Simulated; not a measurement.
# LiNbO3: a O vacancy, part 3 of 4

What does a O vacancy do to the electrons of LiNbO3? The defect is relaxed in a supercell and its densities are compared with the perfect crystal's.

DFT PBE, scalar-relativistic, plane waves, PAW.

## Step 4: The neutral defect

input.yaml

```yaml
crystal:
  lattice:
    - [-5.1378, -2.96631, 4.499567]
    - [5.1378, -2.96631, 4.499567]
    - [0.0, 5.93262, 4.499567]
  atoms:
    - { symbol: Li, position: [0.2267678112, 0.2195303592, 0.2232473579], spin: 0.2 }
    - { symbol: Li, position: [0.7731133767, 0.7885088674, 0.2780295485], spin: 0.2 }
    - { symbol: Li, position: [0.789558812, 0.2921973055, 0.7900124211] }
    - { symbol: Li, position: [0.1959863251, 0.7161341098, 0.7034230296] }
    - { symbol: Li, position: [0.7225980941, 0.1951215766, 0.1991147828], spin: 0.2 }
    - { symbol: Li, position: [0.2912602314, 0.7863847393, 0.2919740332] }
    - { symbol: Li, position: [0.2076478419, 0.2239975508, 0.7134047021] }
    - { symbol: Li, position: [0.7905445587, 0.7776231178, 0.7883755389] }
    - { symbol: Nb, position: [0.0108096365, -0.0062409776, 0.0009350603] }
    - { symbol: Nb, position: [0.4906644325, 0.5155595808, -0.0115577166], spin: 0.08 }
    - { symbol: Nb, position: [0.4946703416, 0.0131540449, 0.5030314124] }
    - { symbol: Nb, position: [0.0037403654, 0.4979906763, 0.4889183016] }
    - { symbol: Nb, position: [0.5025789281, 0.0012234591, -0.0091946049] }
    - { symbol: Nb, position: [0.0023328307, 0.49736597, 0.009298576] }
    - { symbol: Nb, position: [-0.0076446347, 0.001681301, 0.50143083] }
    - { symbol: Nb, position: [0.506703496, 0.5119568364, 0.5127450625], spin: 0.14 }
    - { symbol: O, position: [0.0708435424, 0.9358837284, 0.249185189] }
    - { symbol: O, position: [0.0480247483, 0.4377372501, 0.7509135252] }
    - { symbol: O, position: [0.573672954, 0.9350067772, 0.748895713] }
    - { symbol: O, position: [0.7499327444, 0.0558186661, 0.4227353829] }
    - { symbol: O, position: [0.2465508528, 0.5692855956, 0.442299587], spin: 0.2 }
    - { symbol: O, position: [0.2553245288, 0.0727588689, 0.9325805374] }
    - { symbol: O, position: [0.7431419711, 0.5582547971, 0.9381401471], spin: 0.2 }
    - { symbol: O, position: [0.9417346547, 0.2480823747, 0.0658580889] }
    - { symbol: O, position: [0.4389635502, 0.7523239115, 0.0737329157], spin: 0.2 }
    - { symbol: O, position: [0.4320801137, 0.2529323062, 0.5607131454], spin: 0.2 }
    - { symbol: O, position: [0.9367023361, 0.7508326863, 0.5651135083] }
    - { symbol: O, position: [0.2493577525, 0.43888532, 0.0758859061], spin: 0.2 }
    - { symbol: O, position: [0.7547241311, 0.9407590564, 0.0606350644] }
    - { symbol: O, position: [0.74395138, 0.4277261769, 0.5577210664], spin: 0.2 }
    - { symbol: O, position: [0.2510684993, 0.9350359867, 0.5632585658] }
    - { symbol: O, position: [0.4361552668, 0.0578541214, 0.2515149373] }
    - { symbol: O, position: [0.9189785327, 0.5705087384, 0.2500151575] }
    - { symbol: O, position: [0.9397964606, 0.0693611881, 0.7491297261] }
    - { symbol: O, position: [0.4137207295, 0.5665645051, 0.7526074967] }
    - { symbol: O, position: [0.0709080638, 0.249239025, 0.4381356832] }
    - { symbol: O, position: [0.5589380879, 0.7450998742, 0.4243944415], spin: 0.2 }
    - { symbol: O, position: [0.5717212871, 0.2571549837, 0.9755498128], spin: 0.2 }
    - { symbol: O, position: [0.057689742, 0.7489700265, 0.9263712869] }
magnetization:
  spin_polarized: true
basis:
  ecutwfc: 420
  fft_grid_basis: typed
kpoints:
  mp_grid: { grid: [3, 3, 3] }
hamiltonian:
  xc: pbe
  pseudopotentials: { kind: paw }
scf:
  occupations: { method: gaussian, width: 0.05 }
output:
  forces: true
  stress: false
  eigenvalues: true
  bader: true
  write_density: true
  volumetric_format: npy
  populations: true
```

Run with:

```console
> dft run input.yaml --threads 4 --pin off --max-ram 10240MiB --backend cpu --events-out ev --progress --plain --runs-dir out
```

Standard output:

```text
Warning: RAYON_NUM_THREADS=4 ignored (pool sized by the plan → 4); use --threads N
Engine: dft, x86_64-unknown-linux-gnu
Pseudopotentials: kind: paw
Pseudopotential: Li, paw, valence charge 3, recommended cutoff 420 eV (normal), Li.paw
Pseudopotential: Nb, paw, valence charge 13, recommended cutoff 420 eV (normal), Nb.paw
Pseudopotential: O, paw, valence charge 6, recommended cutoff 420 eV (normal), O.paw
Functional definition: PBE
  parameter kappa = 0.804
  parameter beta = 0.06672455060314922
  exchange = pbe_x(kappa = kappa, mu = beta*pi^2/3)
  correlation = pbe_c(beta = beta)
Crystal: 39 atoms, lattice volume = 411.449 Å³
Basis set: ecut = 420 eV, 8037 PW (Γ), exchange–correlation on 100×100×100 points (8 copies of the dense FFT grid, shifted against one another)
Bands: 174, of which v1, the nominal top of the filled ones, is band 133 counted from 1 (132 counted from 0)
Symmetry: 1 space group operations
Space group: P1 (ITA 1), of the structure as read, at distance tolerance 7.4e-5 Å
Magnetic group: BNS 1.1 (UNI 1), of the structure as read, at distance tolerance 7.4e-5 Å
k-points: 14 of 27 (time reversal used)
Non-local potential: Li, projectors of the file, l = 0: 3, l = 1: 2, l = 2: 1
Non-local potential: Nb, projectors of the file, l = 0: 3, l = 1: 2, l = 2: 2, l = 3: 1
Non-local potential: O, projectors of the file, l = 0: 2, l = 1: 2, l = 2: 1
PAW form: soft (Blöchl's): semilocal exchange-correlation on the pseudo side does not see the compensation charge
PAW one-centre angular grid: Li, 110 points (default); XC on 64 Gauss nodes
PAW one-centre angular grid: Nb, 590 points (default); XC on 64 Gauss nodes
PAW one-centre angular grid: O, 110 points (default); XC on 64 Gauss nodes
Initial density: superposition of atomic densities (chi_scale 0.1, normalization cell, long waves kept (reshape's long-wave potential 0.08 eV rms))
Starting moments: Σ|m| = 2.42 μB on 13 of 39 sites
Initial wavefunctions: pseudopotential atomic-orbital guess
Functional: x = pbe(κ = 0.804, μ = 0.2195149727645171), c = pbe(β = 0.06672455060314922)
SCF iter   1: F=—  HF=-51131.959885 eV  |F-HF|=—  |Δ(HF+E_count)|=         —  Δρ=4.10e-2 (↑4.08e-2 ↓4.10e-2)  dr2=2.70e1  dr2_m=2.48e-1  M=0.325 μB ∫|m|=0.440 μB  β_m=0.30  ethr=3.10e-3  ⟨swp⟩=5.9  Hψ=18469  notcnv=0  defer=154
Mixer restart at iter 1: flushing history
preconditioner: auto → Kerker (q_TF=auto, 2.537 Å⁻¹)  [metal: Δε(μ)=0.009 eV  Ē_g=12.359 eV  σ=0.050 eV  W_gap=0.10  n_scr=98 (ndim 8)  ℏωp=25.0 eV  f_vac=0.000  D(μ)=8.57/eV (n_scr^D=56)]
spin=Collinear: Kerker preconditioning applied to the charge; magnetization (m = ρ↑ − ρ↓) channel mixes plain (no charge-response kernel on spin).
SCF iter   2: F=—  HF=-51134.533298 eV  |F-HF|=—  |Δ(HF+E_count)|=    2.57e0  Δρ=2.55e-2 (↑2.34e-2 ↓2.55e-2)  dr2=9.32e0  dr2_m=1.30e-1  M=0.442 μB ∫|m|=0.516 μB  β_m=0.46  ethr=3.10e-3  ⟨swp⟩=2.0  Hψ=7138  notcnv=0  defer=941
SCF iter   3: F=—  HF=-51143.619067 eV  |F-HF|=—  |Δ(HF+E_count)|=    9.09e0  Δρ=1.41e-2 (↑1.20e-2 ↓1.41e-2)  dr2=2.90e0  dr2_m=2.56e-2  M=0.702 μB ∫|m|=0.733 μB  β_m=0.73  ethr=3.10e-3  ⟨swp⟩=2.1  Hψ=7218  notcnv=0  defer=941
SCF iter   4: F=—  HF=-51145.729854 eV  |F-HF|=—  |Δ(HF+E_count)|=    2.11e0  Δρ=5.11e-3 (↑4.72e-3 ↓5.11e-3)  dr2=4.74e-1  dr2_m=2.75e-3  M=1.007 μB ∫|m|=1.053 μB  β_m=0.83  ethr=1.09e-3  ⟨swp⟩=2.1  Hψ=8031  notcnv=0  defer=945
SCF iter   5: F=—  HF=-51146.018947 eV  |F-HF|=—  |Δ(HF+E_count)|=   2.89e-1  Δρ=1.94e-3 (↑1.94e-3 ↓1.94e-3)  dr2=1.11e-1  dr2_m=7.19e-4  M=1.051 μB ∫|m|=1.106 μB  β_m=0.89  ethr=1.78e-4  ⟨swp⟩=2.2  Hψ=7823  notcnv=0  defer=931
SCF iter   6: F=—  HF=-51146.037836 eV  |F-HF|=—  |Δ(HF+E_count)|=   1.89e-2  Δρ=1.65e-3 (↑1.65e-3 ↓1.59e-3)  dr2=6.74e-2  dr2_m=4.80e-5  M=1.080 μB ∫|m|=1.147 μB  β_m=0.86  ethr=4.17e-5  ⟨swp⟩=2.0  Hψ=7653  notcnv=0  defer=931
SCF iter   7: F=—  HF=-51146.031547 eV  |F-HF|=—  |Δ(HF+E_count)|=   6.29e-3  Δρ=7.55e-4 (↑7.55e-4 ↓7.51e-4)  dr2=1.69e-2  dr2_m=1.06e-5  M=1.086 μB ∫|m|=1.158 μB  β_m=0.93  ethr=2.53e-5  ⟨swp⟩=2.0  Hψ=7161  notcnv=0  defer=931
SCF iter   8: F=—  HF=-51146.028663 eV  |F-HF|=—  |Δ(HF+E_count)|=   2.88e-3  Δρ=4.32e-4 (↑4.32e-4 ↓3.95e-4)  dr2=4.69e-3  dr2_m=8.64e-6  M=1.088 μB ∫|m|=1.162 μB  β_m=0.96  ethr=6.36e-6  ⟨swp⟩=2.2  Hψ=8121  notcnv=0  defer=927
SCF iter   9: F=—  HF=-51146.030178 eV  |F-HF|=—  |Δ(HF+E_count)|=   1.51e-3  Δρ=1.79e-4 (↑1.79e-4 ↓1.56e-4)  dr2=1.11e-3  dr2_m=8.37e-6  M=1.088 μB ∫|m|=1.163 μB  β_m=0.98  ethr=1.76e-6  ⟨swp⟩=2.0  Hψ=7829  notcnv=0  defer=927
SCF iter  10: F=—  HF=-51146.030122 eV  |F-HF|=—  |Δ(HF+E_count)|=   5.62e-5  Δρ=1.41e-4 (↑1.41e-4 ↓1.32e-4)  dr2=3.68e-4  dr2_m=2.44e-6  M=1.087 μB ∫|m|=1.160 μB  β_m=0.90  ethr=4.16e-7  ⟨swp⟩=2.0  Hψ=7461  notcnv=0  defer=927
SCF iter  11: F=—  HF=-51146.030078 eV  |F-HF|=—  |Δ(HF+E_count)|=   4.40e-5  Δρ=7.33e-5 (↑7.11e-5 ↓7.33e-5)  dr2=1.17e-4  dr2_m=7.15e-7  M=1.085 μB ∫|m|=1.158 μB  β_m=0.89  ethr=1.38e-7  ⟨swp⟩=2.0  Hψ=7456  notcnv=0  defer=927
SCF iter  12: F=—  HF=-51146.030078 eV  |F-HF|=—  |Δ(HF+E_count)|=   3.65e-8  Δρ=3.34e-5 (↑3.25e-5 ↓3.34e-5)  dr2=2.91e-5  dr2_m=7.94e-8  M=1.085 μB ∫|m|=1.158 μB  β_m=0.87  ethr=4.41e-8  ⟨swp⟩=2.0  Hψ=7245  notcnv=0  defer=927
SCF iter  13: F=—  HF=-51146.030100 eV  |F-HF|=—  |Δ(HF+E_count)|=   2.25e-5  Δρ=2.05e-5 (↑2.05e-5 ↓1.97e-5)  dr2=9.22e-6  dr2_m=1.30e-8  M=1.084 μB ∫|m|=1.157 μB  β_m=0.80  ethr=1.10e-8  ⟨swp⟩=2.1  Hψ=7212  notcnv=0  defer=927
SCF iter  14: F=—  HF=-51146.030099 eV  |F-HF|=—  |Δ(HF+E_count)|=   1.10e-6  Δρ=6.41e-6 (↑5.85e-6 ↓6.41e-6)  dr2=2.14e-6  dr2_m=9.30e-9  M=1.084 μB ∫|m|=1.157 μB  β_m=0.90  ethr=3.47e-9  ⟨swp⟩=2.0  Hψ=6861  notcnv=0  defer=927
SCF iter  15: F=—  HF=-51146.030099 eV  |F-HF|=—  |Δ(HF+E_count)|=   5.24e-8  Δρ=6.24e-6 (↑6.24e-6 ↓6.09e-6)  dr2=8.20e-7  dr2_m=3.64e-9  M=1.084 μB ∫|m|=1.157 μB  β_m=0.81  ethr=8.06e-10  ⟨swp⟩=2.0  Hψ=7064  notcnv=0  defer=927
SCF iter  16: F=—  HF=-51146.030099 eV  |F-HF|=—  |Δ(HF+E_count)|=   1.06e-7  Δρ=3.02e-6 (↑3.02e-6 ↓2.85e-6)  dr2=2.19e-7  dr2_m=1.41e-9  M=1.084 μB ∫|m|=1.157 μB  β_m=0.80  ethr=3.08e-10  ⟨swp⟩=2.0  Hψ=7220  notcnv=0  defer=927
SCF iter  17: F=—  HF=-51146.030099 eV  |F-HF|=—  |Δ(HF+E_count)|=   5.94e-9  Δρ=1.24e-6 (↑1.24e-6 ↓1.06e-6)  dr2=4.42e-8  dr2_m=4.54e-10  M=1.084 μB ∫|m|=1.157 μB  β_m=0.90  ethr=8.23e-11  ⟨swp⟩=2.0  Hψ=6784  notcnv=0  defer=927
SCF iter  18: F=-51146.030099 eV  HF=-51146.030099 eV  |F-HF|=4.18e-9  |Δ(HF+E_count)|=   7.81e-9  Δρ=5.44e-7 (↑5.44e-7 ↓4.94e-7)  dr2=8.59e-9  dr2_m=3.36e-11  M=1.084 μB ∫|m|=1.157 μB  ethr=1.66e-11  ⟨swp⟩=9.7  Hψ=22754  notcnv=0
SCF 1 converged in 18 iterations: F = -51146.030099 eV  dr2 = 8.59e-9
SCF converged after 18 iterations
Magnetization: 1.0844 μB (133.5422 up, 132.4578 down)
Absolute magnetization: 1.1590 μB (∫|ρ↑−ρ↓|, with the PAW one-centre terms)
Spin contamination: 0.0132 ħ² per cell (⟨S²⟩ above its minimum at these occupations)
Per-site moments (μB) at R_I (Å): [(0.00025558287388686784, 0.7974532554301472), (9.233507998861624e-5, 0.7918433569104725), (0.00015378764078321136, 0.8183221969881224), (0.00023090932987634516, 0.7963902946046066), (0.0029084363826882365, 0.7904319389815736), (-8.502937094947855e-5, 0.7994972059916542), (0.0002007039495903688, 0.8097563758234642), (0.0001742503041689355, 0.8068388662960867), (0.0007553891504240928, 0.8008930513561557), (0.08456627555325018, 0.7791405553865189), (0.01001202220888418, 0.7787268035116656), (0.03261093163734748, 0.7918633644486159), (0.010711274795312812, 0.7973769026164854), (0.023938023849860136, 0.8050162777284137), (0.004006299877669242, 0.8012563662714888), (0.14306946709935497, 0.7748631703128782), (-4.524300447624699e-6, 0.8027075550358178), (5.896440358229176e-5, 0.8097563758234642), (0.0028301974242526126, 0.7973769026164854), (0.001903901179383765, 0.7974134110975497), (0.0004512193936774904, 0.7918633644486159), (0.0005985848534358464, 0.8063946050041367), (0.00015033147393349056, 0.7992238388678915), (0.0006895622216631943, 0.7904319389815736), (0.0017681812177932335, 0.7911198328391061), (0.0025702317573746488, 0.7787268035116656), (0.000601240916942264, 0.8068388662960867), (0.004357965452759895, 0.7974532554301472), (0.0004977467673347912, 0.7993526261754347), (-0.006775212845273515, 0.7779489150602567), (-0.00017408825983079873, 0.8014163261972727), (0.0011487584723782888, 0.799028252490245), (0.009848531219401626, 0.7934870335960438), (-0.0001641602526746579, 0.8051407725947209), (0.016926120468645372, 0.7791405553865189), (-5.777848689464642e-5, 0.8024227697650371), (-0.0091920975836893, 0.7748631703128782), (0.0010341747014864762, 0.8225926883116564), (0.00028659523190921406, 0.7963902946046066)]
Free energy (F): -51146.030099 eV
Harris-Foulkes:  -51146.030099 eV  (|F-HF|=4.18e-9)
Internal energy: -51146.027032 eV  (E = F + TS)
E sigma→0 (E₀):  -51146.028565 eV
Entropy (-TS):   -0.003067 eV (-0.079 meV/atom)
Fermi energy:    10.761414 eV
--- Per-component energies (eV) ---
  E_band       = -2012.248084
  E_kinetic    = 7393.481502
  E_local      = -16963.342677  (includes V_loc(G=0)·N_el)
  E_nonlocal   = 1756.708984
  E_hartree    = 5785.704960
  E_xc         = -3202.748057
  E_vxc        = -3999.174198  (∫ρ·V_xc dr)
  E_paw        = -28381.466750  (= ΣΔE_a)
  E_vpaw       = -1771.390028  (= ΣTr[D̂ρ^β])
  E_aug_tail   = 0.056591  (compensation charges beyond the density's cutoff)
  E_ewald      = -17534.421584
  E_smearing   = -0.003067  (= −TS)
  E_closure    = -0.000000  (closes the sum)
  Σ components = -51146.030099   (vs F -51146.030099, Δ=0.00e0)
--- Forces (eV/Å), atoms counted from 1 ---
  atom   1  Li    -0.00343525    -0.00331019    -0.00116929
  atom   2  Li    -0.00297598     0.00240729     0.00266816
  atom   3  Li    -0.00055102     0.00290479    -0.00272474
  atom   4  Li     0.00055497    -0.00136873     0.00393025
  atom   5  Li    -0.00354405     0.00490982    -0.00590146
  atom   6  Li    -0.00024724    -0.00748253     0.00257276
  atom   7  Li    -0.00402422    -0.00283996     0.00055258
  atom   8  Li     0.01227840    -0.00271626    -0.00086211
  atom   9  Nb    -0.00610716    -0.00471582    -0.00094689
  atom  10  Nb     0.01426237     0.01074196    -0.00255454
  atom  11  Nb    -0.00331827     0.01786319    -0.01426749
  atom  12  Nb     0.00546104     0.01549271     0.00148266
  atom  13  Nb     0.00166973     0.00657813    -0.00172595
  atom  14  Nb    -0.00449982    -0.01455809     0.00111076
  atom  15  Nb    -0.01544899     0.01060092     0.01306800
  atom  16  Nb     0.01871728    -0.01795286    -0.00070622
  atom  17  O      0.00213097    -0.00133751     0.00432580
  atom  18  O     -0.00381626    -0.00367299    -0.00438905
  atom  19  O      0.00314393    -0.00084251    -0.00441776
  atom  20  O     -0.00120040    -0.00646240     0.00253428
  atom  21  O      0.00035432     0.00140142     0.00015810
  atom  22  O      0.00041239    -0.00324789     0.00039507
  atom  23  O     -0.00046150     0.00154222     0.00585700
  atom  24  O      0.00643061     0.00401886    -0.00471320
  atom  25  O     -0.01360750     0.01146567     0.00343212
  atom  26  O      0.00460937     0.00108696     0.01034557
  atom  27  O     -0.00905986     0.00041980    -0.00552266
  atom  28  O     -0.00003487    -0.00524498     0.00070008
  atom  29  O      0.00547802     0.00008049     0.00507502
  atom  30  O     -0.01255887    -0.00355752     0.00719032
  atom  31  O      0.00306852     0.00446719    -0.00569364
  atom  32  O      0.00101916    -0.00039881     0.00395958
  atom  33  O      0.00633067     0.00555143    -0.00368208
  atom  34  O      0.00681726    -0.00094516    -0.00156100
  atom  35  O     -0.00294534    -0.00385557     0.00840427
  atom  36  O      0.00198337    -0.00841345    -0.00207236
  atom  37  O     -0.00965682     0.00533257    -0.01291725
  atom  38  O      0.01135338    -0.01614426     0.00014114
  atom  39  O     -0.00858106     0.00219479    -0.00207359
  max |Σ_I F_I| component: 7.29e-6 eV/Å
--- Band table (eV; the first three rows and the last of 28) ---
[... 4 lines left out ...]
--- Löwdin populations: 39 sites ---
  site symbol       q [e]    m [muB]
     0     Li      2.2599     0.0062
     1     Li      2.2649     0.0073
     2     Li      2.2553     0.0003
     3     Li      2.2602     0.0020
     4     Li      2.2763     0.0354
     5     Li      2.2647     0.0045
     6     Li      2.2543     0.0005
     7     Li      2.2559     0.0006
     8     Nb     11.5570     0.0020
     9     Nb     11.5796     0.2816
    10     Nb     11.5174     0.0197
    11     Nb     11.5343     0.0721
    12     Nb     11.5107     0.0220
    13     Nb     11.5283     0.0499
    14     Nb     11.5527     0.0086
    15     Nb     11.6411     0.4610
    16      O      6.7042     0.0001
    17      O      6.7463    -0.0002
    18      O      6.6754     0.0033
    19      O      6.7029     0.0026
    20      O      6.6939    -0.0032
    21      O      6.6837     0.0007
    22      O      6.7100    -0.0006
    23      O      6.7216     0.0012
    24      O      6.6537     0.0001
    25      O      6.6578    -0.0003
    26      O      6.7326     0.0006
    27      O      6.6733     0.0021
    28      O      6.7397     0.0002
    29      O      6.6637    -0.0064
    30      O      6.7269    -0.0002
    31      O      6.7328     0.0017
    32      O      6.6800     0.0103
    33      O      6.7157    -0.0002
    34      O      6.5956     0.0467
    35      O      6.6930    -0.0003
    36      O      6.6985    -0.0106
    37      O      6.7243    -0.0008
    38      O      6.7025     0.0004
  spilling = 0.005487 (of n_electrons = 266.000000)
--- Bader charges: 39 sites ---
  site symbol  charge [e]  shift [e]    m [muB]
     0     Li      0.8931     0.0009     0.0004
     1     Li      0.8916     0.0009     0.0002
     2     Li      0.8951     0.0008     0.0002
     3     Li      0.8890     0.0009     0.0003
     4     Li      0.8886     0.0009     0.0064
     5     Li      0.8919     0.0009    -0.0001
     6     Li      0.8931     0.0008     0.0002
     7     Li      0.8923     0.0008     0.0002
     8     Nb      2.7097     0.0037     0.0014
     9     Nb      2.5369     0.0050     0.2673
    10     Nb      2.7361     0.0042     0.0187
    11     Nb      2.7157     0.0037     0.0602
    12     Nb      2.7343     0.0036     0.0197
    13     Nb      2.7251     0.0035     0.0423
    14     Nb      2.7111     0.0036     0.0072
    15     Nb      2.4149     0.0051     0.4544
    16      O     -1.2461     0.0015     0.0002
    17      O     -1.2678     0.0012     0.0042
    18      O     -1.2131     0.0017     0.0048
    19      O     -1.2412     0.0017     0.0046
    20      O     -1.2338     0.0017     0.0199
    21      O     -1.2277     0.0016     0.0013
    22      O     -1.2448     0.0015     0.0110
    23      O     -1.2576     0.0016     0.0024
    24      O     -1.2007     0.0019     0.0138
    25      O     -1.2089     0.0022     0.0191
    26      O     -1.2652     0.0014     0.0022
    27      O     -1.2169     0.0016     0.0218
    28      O     -1.2673     0.0014     0.0010
    29      O     -1.2093     0.0021     0.0101
    30      O     -1.2581     0.0014     0.0006
    31      O     -1.2648     0.0015     0.0079
    32      O     -1.2240     0.0017     0.0198
    33      O     -1.2551     0.0015     0.0001
    34      O     -1.1387     0.0029     0.0327
    35      O     -1.2338     0.0017     0.0014
    36      O     -1.2331     0.0022     0.0058
    37      O     -1.2688     0.0013     0.0198
    38      O     -1.2419     0.0017     0.0011
  estimated error of the sums over rays = 4.2e-4 e
```

Wall time 4.3 min (4 threads of Intel Xeon Platinum 8259CL at 2.50GHz (Skylake/Cascade Lake), shared host); peak memory 2.5 GiB.

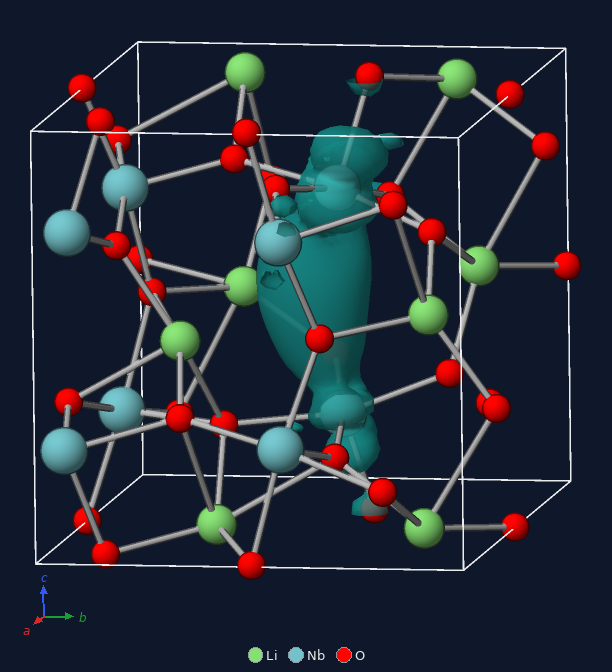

Spin density (up less down): teal surfaces at +0.03 (nothing reaches −0.03) e/Å³, in the supercell (defect at the centre) seen slightly off an axis.

*What does the spin density show?*

The supercell carries 1.1 μB.
The unpaired spin is localised: about 80 % lies on the atoms within 3.2 Å of the site, which are 40 % of all atoms; mostly on one Nb atom 2.1 Å from the site (35 %) and one Nb atom 2.1 Å from the site (20 %).

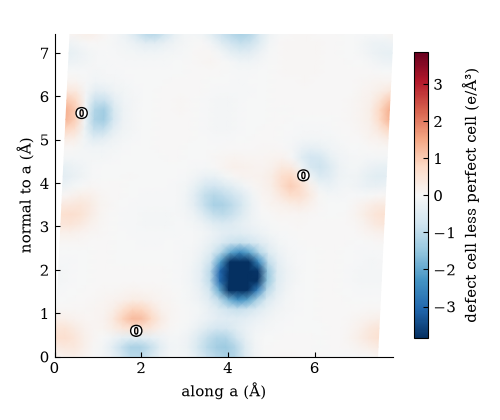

Density of the defect cell less that of the perfect one in a lattice plane of the grid's cell (edges 7.45 and 7.45 Å, at 0.428 of the third edge), which holds O; moved atoms show as pairs of gain and loss.

(Part 3 of 4 ends here.)
